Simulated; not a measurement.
# SrTlW: a trial structure relaxed, part 2 of 3

Aim: relax a trial structure of SrTlW and see where it ends.

DFT PBE, scalar-relativistic, plane waves, PAW.

## (3) Full relaxation

The input, input.yaml:

```yaml
crystal:
  lattice:
    - [4.72896041, 0.0, 0.0]
    - [-2.36448021, 4.09539985, 0.0]
    - [0.0, 0.0, 4.58675417]
  atoms:
    - { symbol: Sr, position: [0.33333333, 0.66666667, 0.0] }
    - { symbol: Tl, position: [0.66666667, 0.33333333, 0.5] }
    - { symbol: W, position: [0.0, 0.0, 0.5] }
basis:
  ecutwfc: 420
kpoints:
  mp_grid: { grid: [12, 12, 10] }
hamiltonian:
  xc: pbe
scf:
  occupations: { method: gaussian, width: 0.1 }
output:
  forces: true
  stress: true
  eigenvalues: true
  write_density: true
  write_potential: true
  elf: true
  volumetric_format: npy
relax:
  adjacent_minimum: "off"
  f_tol: 0.01
  max_steps: 80
  cell: { stress_tol: 0.05 }
```

Launch:

```sh
$ dft run input.yaml --threads 1 --pin off --max-ram 2048MiB --backend cpu --events-out ev --progress --plain --runs-dir out
```

Output:

```text
Warning: RAYON_NUM_THREADS=1 ignored (pool sized by the plan → 1); use --threads N
Engine: dft, x86_64-unknown-linux-gnu
Pseudopotentials: kind: paw
Pseudopotential: Sr, paw, valence charge 10, recommended cutoff 420 eV (normal), Sr.paw
Pseudopotential: Tl, paw, valence charge 13, recommended cutoff 420 eV (normal), Tl.paw
Pseudopotential: W, paw, valence charge 14, recommended cutoff 420 eV (normal), W.paw
Functional definition: PBE
  parameter kappa = 0.804
  parameter beta = 0.06672455060314922
  exchange = pbe_x(kappa = kappa, mu = beta*pi^2/3)
  correlation = pbe_c(beta = beta)
Crystal: 3 atoms, lattice volume = 88.832 Å³
Basis set: ecut = 420 eV, 1725 PW (Γ), exchange–correlation on 64×64×64 points (8 copies of the dense FFT grid, shifted against one another)
Bands: 23, of which v1, the nominal top of the filled ones, is band 19 counted from 1 (18 counted from 0)
Symmetry: 12 space group operations
Space group: P-6m2 (ITA 187), of the structure as read, at distance tolerance 4.5e-5 Å
k-points: 114 of 1440 (time reversal used)
Non-local potential: Sr, projectors of the file, l = 0: 3, l = 1: 2, l = 2: 2
Non-local potential: Tl, projectors of the file, l = 0: 2, l = 1: 2, l = 2: 2, l = 3: 1
Non-local potential: W, projectors of the file, l = 0: 3, l = 1: 2, l = 2: 2, l = 3: 1
PAW form: soft (Blöchl's): semilocal exchange-correlation on the pseudo side does not see the compensation charge
PAW one-centre angular grid: Sr, 110 points (default); XC on 64 Gauss nodes
PAW one-centre angular grid: Tl, 590 points (default); XC on 64 Gauss nodes
PAW one-centre angular grid: W, 590 points (default); XC on 64 Gauss nodes
Initial density: superposition of atomic densities (neutral atoms: chi_scale 0, normalization atom), corrected by the library's trained network
Initial wavefunctions: pseudopotential atomic-orbital guess
Functional: x = pbe(κ = 0.804, μ = 0.2195149727645171), c = pbe(β = 0.06672455060314922)
SCF iter   1: F=—  HF=-25369.716337 eV  |F-HF|=—  |Δ(HF+E_count)|=         —  Δρ=7.68e-3  dr2=3.53e-2  ethr=1.77e-3  ⟨swp⟩=6.7  Hψ=14422  notcnv=0
preconditioner: auto → Kerker (q_TF=auto, 2.358 Å⁻¹)  [metal: Δε(μ)=0.008 eV  Ē_g=10.440 eV  σ=0.100 eV  W_gap=0.05  n_scr=20 (ndim 8)  ℏωp=20.5 eV  f_vac=0.000  D(μ)=7.10/eV (n_scr^D=70)]
SCF iter   2: F=—  HF=-25369.711581 eV  |F-HF|=—  |Δ(HF+E_count)|=   4.76e-3  Δρ=4.15e-3  dr2=1.34e-2  ethr=9.55e-5  ⟨swp⟩=1.3  Hψ=3580  notcnv=0
SCF iter   3: F=—  HF=-25369.710217 eV  |F-HF|=—  |Δ(HF+E_count)|=   1.36e-3  Δρ=6.93e-4  dr2=4.80e-4  ethr=3.61e-5  ⟨swp⟩=2.0  Hψ=3033  notcnv=0
SCF iter   4: F=—  HF=-25369.710223 eV  |F-HF|=—  |Δ(HF+E_count)|=   6.22e-6  Δρ=2.65e-4  dr2=1.30e-4  ethr=1.30e-6  ⟨swp⟩=2.2  Hψ=4021  notcnv=0
SCF iter   5: F=—  HF=-25369.710224 eV  |F-HF|=—  |Δ(HF+E_count)|=   8.51e-7  Δρ=8.80e-5  dr2=1.41e-5  ethr=3.50e-7  ⟨swp⟩=1.8  Hψ=2750  notcnv=0
SCF iter   6: F=—  HF=-25369.710207 eV  |F-HF|=—  |Δ(HF+E_count)|=   1.69e-5  Δρ=2.57e-5  dr2=9.34e-7  ethr=3.81e-8  ⟨swp⟩=2.0  Hψ=3053  notcnv=0
SCF iter   7: F=-25369.710207 eV  HF=-25369.710207 eV  |F-HF|=2.08e-9  |Δ(HF+E_count)|=   2.74e-7  Δρ=6.05e-6  dr2=4.70e-8  ethr=2.70e-10  ⟨swp⟩=8.6  Hψ=20230  notcnv=0
SCF 1 converged in 7 iterations: F = -25369.710207 eV  dr2 = 4.70e-8
relax step   1: F+E_penalty+E_count = -25369.71020722 eV  Δ(F+E_penalty+E_count) = +0.000e0 eV  max|allowed force component| = 1.141e-16 eV/Å  Δτ_max = 0.0000 Å  P = -0.748 GPa  Ω = 88.832 Å³  (7 SCF iters, dr2 threshold 1.00e-7 eV, accepted)
Crystal: 3 atoms, lattice volume = 86.743 Å³
Basis set: ecut = 420 eV, 1701 PW (Γ), exchange–correlation on 64×64×64 points (8 copies of the dense FFT grid, shifted against one another)
Initial density: handed on by an earlier stage of this run
Initial wavefunctions: those handed on with the density
iter 1 solved again at ethr=6.42e-5 eV; its pass at ethr=3.10e-3 eV (dr2=2.37e-2 eV) is discarded
SCF iter   1: F=—  HF=-25369.744769 eV  |F-HF|=—  |Δ(HF+E_count)|=         —  Δρ=3.21e-3  dr2=2.34e-2  ethr=6.42e-5  ⟨swp⟩=2.1  Hψ=15728  notcnv=0
preconditioner: auto → Kerker (q_TF=auto, 2.367 Å⁻¹)  [metal: Δε(μ)=0.000 eV  Ē_g=10.494 eV  σ=0.100 eV  W_gap=0.00  n_scr=20 (ndim 8)  ℏωp=20.7 eV  f_vac=0.000  D(μ)=6.68/eV (n_scr^D=70)]
SCF iter   2: F=—  HF=-25369.742312 eV  |F-HF|=—  |Δ(HF+E_count)|=   2.46e-3  Δρ=1.70e-3  dr2=6.73e-3  ethr=6.34e-5  ⟨swp⟩=1.2  Hψ=2646  notcnv=0
SCF iter   3: F=—  HF=-25369.741242 eV  |F-HF|=—  |Δ(HF+E_count)|=   1.07e-3  Δρ=2.99e-4  dr2=1.63e-4  ethr=1.82e-5  ⟨swp⟩=2.0  Hψ=3109  notcnv=0
SCF iter   4: F=—  HF=-25369.741206 eV  |F-HF|=—  |Δ(HF+E_count)|=   3.58e-5  Δρ=8.21e-5  dr2=9.49e-6  ethr=4.40e-7  ⟨swp⟩=2.0  Hψ=3489  notcnv=0
SCF iter   5: F=—  HF=-25369.741205 eV  |F-HF|=—  |Δ(HF+E_count)|=   1.18e-6  Δρ=2.76e-5  dr2=6.74e-7  ethr=2.56e-8  ⟨swp⟩=2.2  Hψ=3755  notcnv=0
SCF iter   6: F=-25369.741205 eV  HF=-25369.741205 eV  |F-HF|=1.87e-8  |Δ(HF+E_count)|=   8.37e-8  Δρ=7.44e-6  dr2=6.74e-8  ethr=8.11e-10  ⟨swp⟩=11.8  Hψ=21548  notcnv=0
SCF 2 converged in 6 iterations: F = -25369.741205 eV  dr2 = 6.74e-8
relax step   2: F+E_penalty+E_count = -25369.74120475 eV  Δ(F+E_penalty+E_count) = -3.100e-2 eV  max|allowed force component| = 1.164e-16 eV/Å  Δτ_max = 0.0000 Å  P = -0.354 GPa  Ω = 86.743 Å³  energy of the carried Pulay correction = +3.422e-4 eV  (6 SCF iters, dr2 threshold 3.00e-7 eV, accepted)
Crystal: 3 atoms, lattice volume = 84.363 Å³
Basis set: ecut = 420 eV, 1647 PW (Γ), exchange–correlation on 64×64×64 points (8 copies of the dense FFT grid, shifted against one another)
iter 1 solved again at ethr=1.52e-4 eV; its pass at ethr=3.10e-3 eV (dr2=5.64e-2 eV) is discarded
SCF iter   1: F=—  HF=-25369.775626 eV  |F-HF|=—  |Δ(HF+E_count)|=         —  Δρ=5.41e-3  dr2=5.53e-2  ethr=1.52e-4  ⟨swp⟩=1.4  Hψ=16718  notcnv=0
preconditioner: auto → Kerker (q_TF=auto, 2.378 Å⁻¹)  [metal: Δε(μ)=0.008 eV  Ē_g=10.537 eV  σ=0.100 eV  W_gap=0.04  n_scr=20 (ndim 8)  ℏωp=21.0 eV  f_vac=0.000  D(μ)=6.75/eV (n_scr^D=70)]
SCF iter   2: F=—  HF=-25369.769757 eV  |F-HF|=—  |Δ(HF+E_count)|=   5.87e-3  Δρ=2.73e-3  dr2=1.51e-2  ethr=1.49e-4  ⟨swp⟩=1.2  Hψ=2642  notcnv=0
SCF iter   3: F=—  HF=-25369.767516 eV  |F-HF|=—  |Δ(HF+E_count)|=   2.24e-3  Δρ=4.35e-4  dr2=3.24e-4  ethr=4.09e-5  ⟨swp⟩=2.0  Hψ=3072  notcnv=0
SCF iter   4: F=—  HF=-25369.767486 eV  |F-HF|=—  |Δ(HF+E_count)|=   3.02e-5  Δρ=1.57e-4  dr2=2.98e-5  ethr=8.75e-7  ⟨swp⟩=2.0  Hψ=3259  notcnv=0
SCF iter   5: F=—  HF=-25369.767475 eV  |F-HF|=—  |Δ(HF+E_count)|=   1.07e-5  Δρ=5.20e-5  dr2=2.60e-6  ethr=8.07e-8  ⟨swp⟩=2.0  Hψ=3241  notcnv=0
SCF iter   6: F=-25369.767475 eV  HF=-25369.767475 eV  |F-HF|=3.20e-8  |Δ(HF+E_count)|=   3.78e-7  Δρ=9.76e-6  dr2=1.17e-7  ethr=8.11e-10  ⟨swp⟩=12.3  Hψ=23059  notcnv=0
SCF 3 converged in 6 iterations: F = -25369.767475 eV  dr2 = 1.17e-7
  Residual-converged pass: ⟨swp⟩=1.0  Hψ=3079  notcnv=0  max |occ|·‖R‖ = 7.0e-9 eV (tolerance 1.0e-8 eV)  dr2=1.17e-7  dr2_onsite=1.84e-9  max |Δocc| = 3.1e-10
relax step   3: F+E_penalty+E_count = -25369.76747481 eV  Δ(F+E_penalty+E_count) = -2.627e-2 eV  max|allowed force component| = 1.247e-16 eV/Å  Δτ_max = 0.0000 Å  P = -0.237 GPa  Ω = 84.363 Å³  energy of the carried Pulay correction = +7.340e-4 eV  (6 SCF iters, dr2 threshold 3.00e-7 eV, accepted)
[... from here on, the SCF cycles and remarks between the steps are left out ...]
relax step   4: F+E_penalty+E_count = -25369.77515269 eV  Δ(F+E_penalty+E_count) = -7.678e-3 eV  max|allowed force component| = 1.467e-16 eV/Å  Δτ_max = 0.0000 Å  P = +0.565 GPa  Ω = 81.766 Å³  energy of the carried Pulay correction = +1.210e-3 eV  (6 SCF iters, dr2 threshold 3.00e-7 eV, accepted)
relax step   5: F+E_penalty+E_count = -25369.79105535 eV  Δ(F+E_penalty+E_count) = -1.590e-2 eV  max|allowed force component| = 6.881e-17 eV/Å  Δτ_max = 0.0000 Å  P = -0.361 GPa  Ω = 80.670 Å³  energy of the carried Pulay correction = +1.369e-3 eV  (6 SCF iters, dr2 threshold 3.00e-7 eV, accepted)
relax step   6: F+E_penalty+E_count = -25369.86022398 eV  Δ(F+E_penalty+E_count) = -6.917e-2 eV  max|allowed force component| = 7.247e-17 eV/Å  Δτ_max = 0.0000 Å  P = -0.229 GPa  Ω = 78.319 Å³  energy of the carried Pulay correction = +1.814e-3 eV  (6 SCF iters, dr2 threshold 3.00e-7 eV, accepted)
relax step   7: F+E_penalty+E_count = -25369.97980985 eV  Δ(F+E_penalty+E_count) = -1.196e-1 eV  max|allowed force component| = 1.696e-17 eV/Å  Δτ_max = 0.0000 Å  P = -0.328 GPa  Ω = 76.057 Å³  energy of the carried Pulay correction = +2.265e-3 eV  (6 SCF iters, dr2 threshold 3.00e-7 eV, accepted)
relax step   8: F+E_penalty+E_count = -25370.07416883 eV  Δ(F+E_penalty+E_count) = -9.436e-2 eV  max|allowed force component| = 1.850e-16 eV/Å  Δτ_max = 0.0000 Å  P = +0.842 GPa  Ω = 72.990 Å³  energy of the carried Pulay correction = +2.942e-3 eV  (6 SCF iters, dr2 threshold 3.00e-7 eV, accepted)
relax step   9: F+E_penalty+E_count = -25370.07096648 eV  Δ(F+E_penalty+E_count) = +3.202e-3 eV  max|allowed force component| = 6.168e-17 eV/Å  Δτ_max = 0.0000 Å  P = +0.758 GPa  Ω = 72.414 Å³  energy of the carried Pulay correction = +3.045e-3 eV  (6 SCF iters, dr2 threshold 3.00e-7 eV, rejected (line search))
relax step  10: F+E_penalty+E_count = -25370.08377200 eV  Δ(F+E_penalty+E_count) = -9.603e-3 eV  max|allowed force component| = 2.390e-17 eV/Å  Δτ_max = 0.0000 Å  P = -0.130 GPa  Ω = 73.597 Å³  energy of the carried Pulay correction = +2.770e-3 eV  (9 SCF iters, accepted)
relax step  11: F+E_penalty+E_count = -25370.08392693 eV  Δ(F+E_penalty+E_count) = -1.549e-4 eV  max|allowed force component| = 5.397e-17 eV/Å  Δτ_max = 0.0000 Å  P = -0.008 GPa  Ω = 73.495 Å³  energy of the carried Pulay correction = +2.797e-3 eV  (4 SCF iters, dr2 threshold 1.02e-7 eV, accepted)
Basis set: ecut = 420 eV, 1421 PW (Γ), exchange–correlation on 72×72×48 points (8 copies of the dense FFT grid, shifted against one another)
Initial wavefunctions: pseudopotential atomic-orbital guess (no wavefunctions were taken with the density)
iter 1 solved again at ethr=1.67e-6 eV; its pass at ethr=3.10e-3 eV (dr2=6.16e-4 eV) is discarded
SCF iter   1: F=—  HF=-25370.085182 eV  |F-HF|=—  |Δ(HF+E_count)|=         —  Δρ=2.32e-4  dr2=3.42e-6  ethr=1.67e-6  ⟨swp⟩=3.0  Hψ=21199  notcnv=0
eigensolver tolerance schedule: the retry pair's looser diagonalisation over-reported the residual by 179.18 of it (diagonalisation noise at 0.11 of the residual, at the tolerance the schedule requests for it); recorded, not acted on — ethr = c·dr2/N_el stays at c = 1.0e-1
preconditioner: auto → Kerker (q_TF=auto, 2.433 Å⁻¹)  [metal: Δε(μ)=0.020 eV  Ē_g=10.759 eV  σ=0.100 eV  W_gap=0.11  n_scr=14 (ndim 8)  ℏωp=22.5 eV  f_vac=0.000  D(μ)=2.89/eV (n_scr^D=26)]
SCF iter   2: F=—  HF=-25370.085224 eV  |F-HF|=—  |Δ(HF+E_count)|=   4.22e-5  Δρ=1.20e-4  dr2=8.77e-7  ethr=9.24e-9  ⟨swp⟩=2.2  Hψ=4308  notcnv=0
SCF iter   3: F=—  HF=-25370.085242 eV  |F-HF|=—  |Δ(HF+E_count)|=   1.75e-5  Δρ=6.88e-6  dr2=9.41e-9  ethr=2.37e-9  ⟨swp⟩=2.0  Hψ=4524  notcnv=0
SCF iter   4: F=—  HF=-25370.085242 eV  |F-HF|=—  |Δ(HF+E_count)|=   2.65e-8  Δρ=1.29e-6  dr2=1.36e-9  ethr=2.54e-11  ⟨swp⟩=2.1  Hψ=4219  notcnv=0
SCF iter   5: F=—  HF=-25370.085242 eV  |F-HF|=—  |Δ(HF+E_count)|=  4.55e-10  Δρ=5.36e-7  dr2=2.97e-10  ethr=3.66e-12  ⟨swp⟩=2.0  Hψ=3457  notcnv=0
SCF iter   6: F=—  HF=-25370.085242 eV  |F-HF|=—  |Δ(HF+E_count)|=  4.37e-11  Δρ=2.78e-7  dr2=3.69e-11  ethr=1.00e-12  ⟨swp⟩=1.7  Hψ=2977  notcnv=0
SCF iter   7: F=-25370.085242 eV  HF=-25370.085242 eV  |F-HF|=3.64e-12  |Δ(HF+E_count)|=  5.82e-11  Δρ=7.38e-8  dr2=3.41e-12  ethr=1.00e-12  ⟨swp⟩=6.0  Hψ=11801  notcnv=0
SCF 12 converged in 7 iterations: F = -25370.085242 eV  dr2 = 3.41e-12
relax step  12: F+E_penalty+E_count = -25370.08524184 eV  Δ(F+E_penalty+E_count) = -1.315e-3 eV  max|allowed force component| = 6.476e-17 eV/Å  Δτ_max = 0.0000 Å  P = +0.010 GPa  Ω = 73.495 Å³  stress off target by 3.35e-2 GPa  SCF on the basis re-selected at this cell (its energy is not comparable with the rows above)  (7 SCF iters)
basis re-selected at this cell: Δ(F+E_penalty+E_count) = -1.315e-3 eV, ΔP = +0.018 GPa vs the last step (what re-selecting the basis moved, of the pressure what is left beyond the Pulay correction that the steps carried, after the strain that the cell walked since its last selection, with what the two solves' SCF thresholds leave and, on support functions, any second-order correction that the steps lacked; it is no measure of the basis error at this ecutwfc). The dense FFT grid was sized anew with the basis: this SCF ran on 36×36×24 points, the steps before it on 32×32×32, so part of this shift can come from that change (see relax.cell in the input reference). This SCF's stress stands 3.35e-2 GPa from its target on what of the cell is left free (relax.cell.stress_tol is 5.00e-2 GPa) and its largest allowed force component is 6.48e-17 eV/Å (relax.f_tol is 1.00e-2 eV/Å): within both
SCF converged after 7 iterations
Free energy (F): -25370.085242 eV
Harris-Foulkes:  -25370.085242 eV  (|F-HF|=3.64e-12)
Internal energy: -25370.070797 eV  (E = F + TS)
E sigma→0 (E₀):  -25370.078019 eV
Entropy (-TS):   -0.014445 eV (-4.815 meV/atom)
Fermi energy:    12.830632 eV
--- Per-component energies (eV) ---
  E_band       = -213.960008
  E_kinetic    = 1028.877705
  E_local      = -2301.090103  (includes V_loc(G=0)·N_el)
  E_nonlocal   = 522.232434
  E_hartree    = 758.991081
  E_xc         = -668.078363
  E_vxc        = -539.719159  (∫ρ·V_xc dr)
  E_paw        = -21423.946635  (= ΣΔE_a)
  E_vpaw       = -442.242988  (= ΣTr[D̂ρ^β])
  E_aug_tail   = -0.000027  (compensation charges beyond the density's cutoff)
  E_ewald      = -3287.056889
  E_smearing   = -0.014445  (= −TS)
  E_closure    = 0.000000  (closes the sum)
  Σ components = -25370.085242   (vs F -25370.085242, Δ=0.00e0)
--- Forces (eV/Å), atoms counted from 1 ---
  atom   1  Sr    -0.00000000     0.00000000     0.00000000
  atom   2  Tl     0.00000000    -0.00000000     0.00000000
  atom   3  W      0.00000000     0.00000000     0.00000000
  max |Σ_I F_I| component: 8.33e-17 eV/Å
--- Stress (GPa, compression-positive) ---
        0.031143      -0.000000       0.000000
       -0.000000       0.031143       0.000000
        0.000000       0.000000      -0.033533
  P = ⅓ Tr σ = 0.0096 GPa (0.096 kbar)
--- Band table (eV; the first three rows and the last of 114) ---
  k-point 0: bands = ["-60.8612", "-25.1065", "-25.1065", "-24.8564", "-22.2048", "-4.2894", "-4.2894", "-3.5940", "0.6844", "1.3979", "1.3979", "1.6036", "1.6036", "4.1201", "10.2613", "10.6996", "10.6996", "13.0266", "13.4684", "13.4684", "14.5226", "14.5226", "15.2118"]
  k-point 1: bands = ["-60.8601", "-25.1041", "-25.1041", "-24.8821", "-22.1835", "-4.2637", "-4.2637", "-3.7888", "0.7893", "1.3992", "1.3992", "1.5555", "1.5555", "4.2974", "10.5514", "10.7695", "10.7695", "13.2344", "13.2344", "13.2926", "14.6208", "14.6208", "15.4868"]
  k-point 2: bands = ["-60.8572", "-25.0975", "-25.0975", "-24.9489", "-22.1272", "-4.2679", "-4.1953", "-4.1953", "1.0599", "1.3950", "1.3950", "1.4403", "1.4403", "4.8264", "10.9279", "10.9279", "11.3480", "12.7080", "12.7080", "13.8069", "14.8806", "14.8806", "16.2522"]
  k-point 113: bands = ["-60.8495", "-25.1197", "-25.0809", "-25.0805", "-21.9761", "-5.3472", "-4.0253", "-4.0221", "1.0996", "1.1583", "1.4059", "1.4234", "1.7298", "8.0443", "10.1578", "10.4695", "11.4059", "12.7363", "13.1759", "13.2315", "14.0699", "14.2207", "16.6696"]
--- Relaxed structure (11 steps of the walk, 10 accepted, 1 SCFs on fresh bases) ---
  F+E_penalty+E_count = -25370.08524184 eV   max|allowed force component| = 6.476e-17 eV/Å   (the final SCF, on the basis selected at the relaxed cell)
  cell:  # Å, volume = 73.4951 Å³
    - [5.24338209353799, 3.200775687692607e-9, 0.0]
    - [-2.6216910495409476, 4.540902093151946, 0.0]
    - [0.0, 0.0, 3.086772860839316]
  atoms:
    - { symbol: Sr, position: [0.3333333333333334, 0.6666666666666667, 0.0] }
    - { symbol: Tl, position: [0.6666666666666667, 0.33333333333333337, 0.5000000000000001] }
    - { symbol: W, position: [-4.68928484340986e-34, -6.165718224780223e-34, 0.5000000000000001] }
```

Run time: 4.1 min. Hardware: 1 thread of Intel Xeon Platinum 8275CL at 3.00GHz (Skylake/Cascade Lake), shared host; peak memory 0.62 GiB.

The steps of the relaxation:

| step | E - E(step 1) (eV/cell) | largest force component (eV/Å) | pressure (GPa) | volume (Å³) |
| --- | --- | --- | --- | --- |
| 1 | 0.0000 | 0.0000 | -0.75 | 88.83 |
| 2 | -0.0310 | 0.0000 | -0.35 | 86.74 |
| 3 | -0.0573 | 0.0000 | -0.24 | 84.36 |
| 4 | -0.0649 | 0.0000 | 0.56 | 81.77 |
| 5 | -0.0808 | 0.0000 | -0.36 | 80.67 |
| 6 | -0.1500 | 0.0000 | -0.23 | 78.32 |
| 7 | -0.2696 | 0.0000 | -0.33 | 76.06 |
| 8 | -0.3640 | 0.0000 | 0.84 | 72.99 |
| 9 | -0.3608 | 0.0000 | 0.76 | 72.41 |
| 10 | -0.3736 | 0.0000 | -0.13 | 73.60 |
| 11 | -0.3737 | 0.0000 | -0.01 | 73.50 |
| 12 | -0.3750 | 0.0000 | 0.01 | 73.50 |

Step 1 is the start. Step 12 repeats the geometry before it on a plane-wave basis chosen anew for that cell, so its energy need not be comparable with the rows above. Step 9 was tried and not accepted.

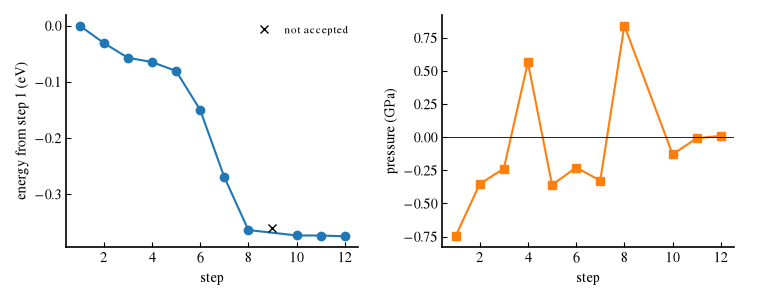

Energy and pressure along the relaxation.

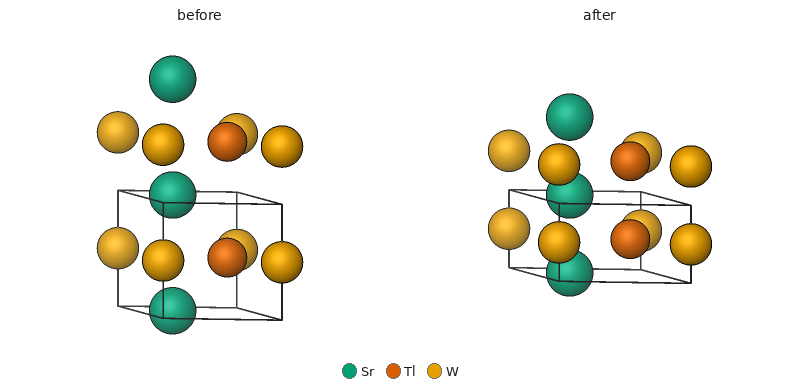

Before and after, at one scale.

|  | before | after | change |
| --- | --- | --- | --- |
| a (Å) | 4.729 | 5.243 | +10.9 % |
| b (Å) | 4.729 | 5.243 | +10.9 % |
| c (Å) | 4.587 | 3.087 | -32.7 % |
| volume (Å³/atom) | 29.61 | 24.50 | -17.3 % |
| shortest distance (Å) | 2.730 | 3.027 | +10.9 % |
| space group (0.01 Å) | P-6m2 | P-6m2 | same |

The run keeps the 12 symmetry operations of the start, so it could not have lowered the symmetry.

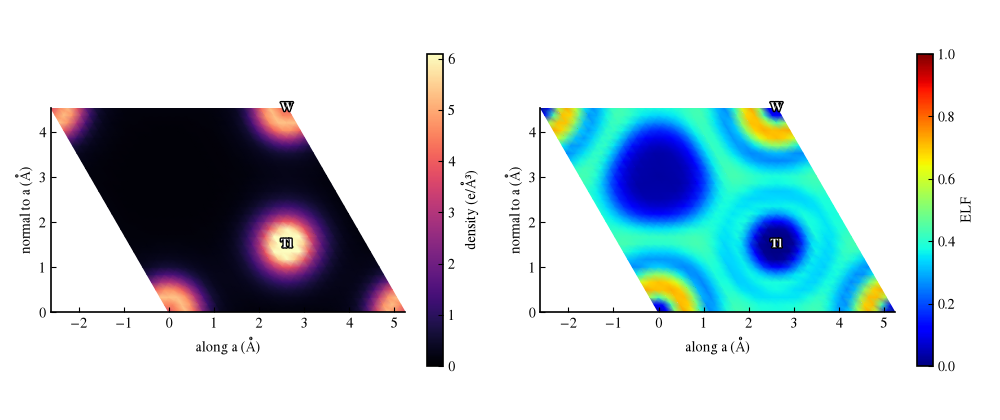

Density (left) and ELF (right) in a lattice plane of the grid's cell (edges 5.24 and 5.24 Å, at 0.500 of the third edge), which holds Tl and W. Only atoms in the plane are labelled; the density scale stops at 6.09 e/Å³. Both are smooth fields of the valence electrons: close to the nuclei they are not physical.

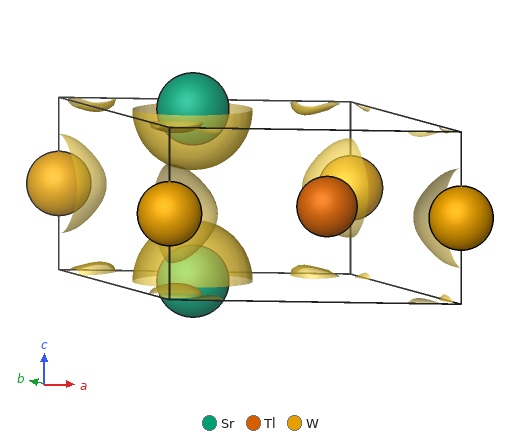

Surface of ELF = 0.50, drawn in one cell.

The highest ELF values outside the cores: 0.56 between the atoms, 1.8 Å from W.

[end of part 2 of 3]
